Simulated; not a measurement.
# SbAs (model structure): what the settings do to the optical spectrum, part 2 of 2

Aim: to see which settings the spectrum of SbAs (model structure) depends on, and what each costs. The structure is a model built here, which may or may not match a known phase.

DFT, PBE, plane-wave PAW, default files, scalar-relativistic, independent-particle optical response without local fields.

So far. Step 5 (Biaxial strain, x -4.0 %, y -4.0 %): The static polarisability goes from 5.48 to 5.52 Å, the least direct gap goes from 1.74 to 2.08 eV, the onset goes from 1.74 to 2.08 eV and the strongest peak goes from 3.36 to 3.31 eV, at about the same cost.

## Step 7: Sum at the mesh points, 14×14×1 (continued)

The absorbance of the free sheet has structure finer than the step of the table below, so its rows give means over 1 eV, whole bins alone (the curve runs from 0 to 20 eV). Peaks (eV: height): base run 2.7: 22.5, 3.4: 24.2, 4.2: 14.9; sum at the mesh points, 14×14×1 1.8: 4.68, 2.4: 16.9, 2.7: 22.3, 3.3: 28.3, 4.9: 15.6, 5.3: 13.2, 7.7: 5.60.

The runs together. Table of absorbance of the free sheet by photon energy; means over each step:

| photon energy (eV) | base run (%) | sum at the mesh points, 14×14×1 (%) |
| --- | --- | --- |
| 1 | 2.5e-5 | 4.2e-4 |
| 2 | 4.13 | 4.81 |
| 3 | 18.3 | 17.9 |
| 4 | 13.2 | 12.8 |
| 5 | 10.6 | 10.8 |
| 6 | 4.14 | 3.97 |
| 7 | 4.13 | 3.94 |
| 8 | 3.80 | 3.81 |
| 9 | 3.27 | 3.28 |
| 10 | 3.42 | 3.43 |
| 11 | 2.31 | 2.34 |
| 12 | 1.60 | 1.55 |
| 13 | 1.30 | 1.31 |
| 14 | 1.44 | 1.45 |
| 15 | 1.25 | 1.28 |
| 16 | 0.846 | 0.824 |
| 17 | 0.584 | 0.588 |
| 18 | 0.475 | 0.484 |
| 19 | 0.447 | 0.430 |

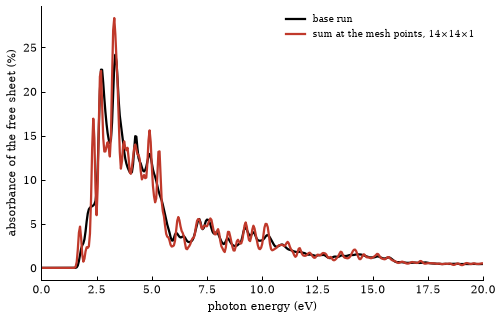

Absorbance of the free sheet, plotted against photon energy.

The static polarisability goes from 5.48 to 5.54 Å and the least direct gap stays at 1.74 eV, in 48 % of the base run's time.

## Step 8: Uniaxial strain, x -4.0 %

How does the response follow a deformation of the cell?

input.yaml

```yaml
crystal:
  lattice:
    - [3.7133663696, 0.0, 0.0]
    - [1.8566831848, 3.3498641767, 0.0]
    - [0.0, 0.0, 26.6317184408]
  atoms:
    - { symbol: Sb, position: [0.0, 0.0, 0.3579373131] }
    - { symbol: As, position: [0.3333333333, 0.3333333333, 0.3013329244] }
  periodic: [true, true, false]
kpoints:
  mp_grid: { grid: [8, 8, 1] }
scf:
  occupations: { method: fixed }
hamiltonian:
  xc: pbe
  pseudopotentials: { kind: paw }
output:
  optics:
    e_range: [0, 20]
    de: 0.05
    sigma: 0.1
    nscf_kmesh: { grid: [14, 14, 1] }
    bands: { spectra_wanted_up_to: 20 }
```

Command:

```console
$ dft run input.yaml --threads 4 --pin off --max-ram 8192MiB --backend cpu --events-out ev --progress --plain --runs-dir out
```

Numbers of over 12 decimals in the logs are rounded to 6 here.

The log of the run:

```text
[...]
Crystal: 2 atoms, lattice volume = 331.279 Å³
Basis set: ecut = 420 eV, 6541 PW (Γ)
Bands: 19, of which v1, the nominal top of the filled ones, is band 15 counted from 1 (14 counted from 0)
[...]
k-points: 21 of 64 (time reversal used)
[...]
SCF 1 converged in 10 iterations: F = -11340.500000 eV  dr2 = 5.81e-12
[...]
SCF converged after 10 iterations
Free energy (F): -11340.500000 eV
[...]
Fermi energy:    -4.900438 eV
[...]
(head of the table of spectra)
# eps_inf(xx yy zz) = 3.549382 3.669540 2.099687
# eps_inf_bands = all
# eps_inf_summed_bands(xx yy zz) = 3.539361 3.659502 2.089617
# eps_inf_completed(xx yy zz) = 3.549382 3.669540 2.099687
# k_sum = mesh_cells
# eps2_relative_error = 0.0007
# eps_inf_relative_error = 0.0039
# f_sum_n_eff(xx yy zz) = 15.721649 15.707267 15.666798 of n_electrons = 30.000000
# f_sum_n_eff_momentum_only(xx yy zz) = 10.805267 10.820491 10.765601
# n_bands = 110
# n_bands_set_by = photon_energy
# valid_up_to_ev = 26.827102
# evaluated_top_ev = 65.850000
# all_electron_strengths = true
# band_completion = completed
# lanczos_steps = 4
# wanted_up_to_ev = 20.000000
# change_inside_cells = 0.0003 (estimated)
```

Wall time 80 s (4 threads of Intel Xeon Platinum 8488C (Sapphire Rapids), shared host); peak memory 2.1 GiB; 5.2 min of CPU time.

Read-outs, printed or worked out from the files:

| Item | Value |
| --- | --- |
| static polarisability along x | 5.403 Å |
| onset (0.5 % absorbance, or the direct gap if higher) | 1.712 eV |
| strongest absorbance peak | 3.329 eV |
| peak absorbance | 24.14 % |
| least direct gap on the mesh | 1.712 eV |
| bands summed | 110 |
| spectra valid up to | 26.83 eV |
| electrons in the f-sum | 15.72 |

The atoms keep their fractional positions in the strained cell; they aren't relaxed.

The static polarisability goes from 5.48 to 5.40 Å, the least direct gap goes from 1.74 to 1.71 eV, the onset goes from 1.74 to 1.71 eV and the strongest peak goes from 3.36 to 3.33 eV, at 1.8 times the base run's time.

## Step 9: The ladder

Missteps, static runs and runs along another axis are left out of this table.

Times are for 4 threads of Intel Xeon Platinum 8488C (Sapphire Rapids), shared host. Results by setting:

| no. | run | least direct gap on the mesh (eV) | static polarisability along x (Å) | time | memory (GiB) |
| --- | --- | --- | --- | --- | --- |
| 1 | spectrum | 1.738 | 5.476 | 44 s | 1.6 |
| 2 | biaxial strain, x -4.0 %, y -4.0 % | 2.085 | 5.520 | 40 s | 1.5 |
| 3 | sum at the mesh points, 14×14×1 (k not converged) | 1.738 | 5.544 | 21 s | 1.4 |
| 4 | uniaxial strain, x -4.0 % | 1.712 | 5.403 | 80 s | 2.1 |

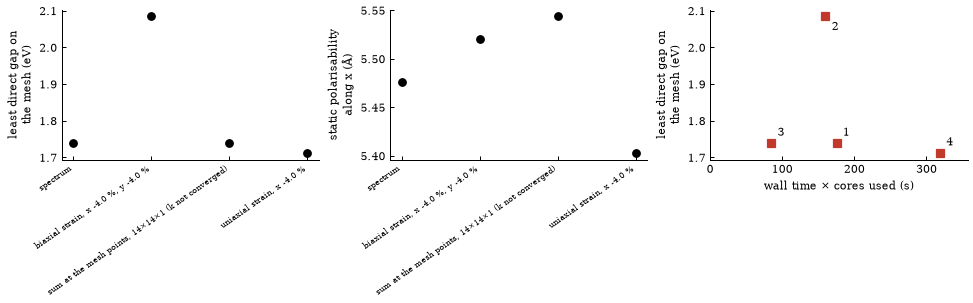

The series as plots; the last panel sets the first result against cost, with the runs numbered as in the table.

## Step 10: What came out

```yaml
static_polarisability_along_x: 5.48 Å
onset_0p5_absorbance_or_the_direct_gap_if_higher: 1.74 eV
strongest_absorbance_peak: 3.36 eV
peak_absorbance: 24.2 %
```

**Reading.** The static polarisability, missteps apart, moves most in “uniaxial strain, x -4.0 %” (-1 %) and “sum at the mesh points, 14×14×1” (+1 %). It changes by under 1 % in “biaxial strain, x -4.0 %, y -4.0 %”. Lines 0.1 eV wide carry a tail of absorption under the direct gap, past the threshold already at 1.67 eV. Across the runs of step 9 the least direct gap on the mesh runs from 1.71 eV (uniaxial strain, x -4.0 %) to 2.08 eV (biaxial strain, x -4.0 %, y -4.0 %), while the wall time spans a factor of 3.8. Excitons and phonon-assisted transitions are missing, and so are local fields; PBE gaps are as a rule too small, which pulls the onset down and the polarisability up. In the base run ε includes the program's bounded estimate of what the bands above those summed add. Spin-orbit coupling is left out although heavy atoms are present. In the base run the cell is 26.6 Å high, and the in-plane polarisability is (ε − 1) times that height over 4π; a run in another cell uses its own height. Besides steps told in other documents, this task had 1 step that the program refused or didn't finish; those not told in a step above aren't shown.

[Logs are printed without paths, hosts, clocks, repeated set-up lines and the standing remarks that a program may print on its own settings, such as how far it seeks lower states.]

[Hosts, paths, dates, database ids (printed as entryN), source tags and the programs' standing remarks are cut or masked in the printed files.]
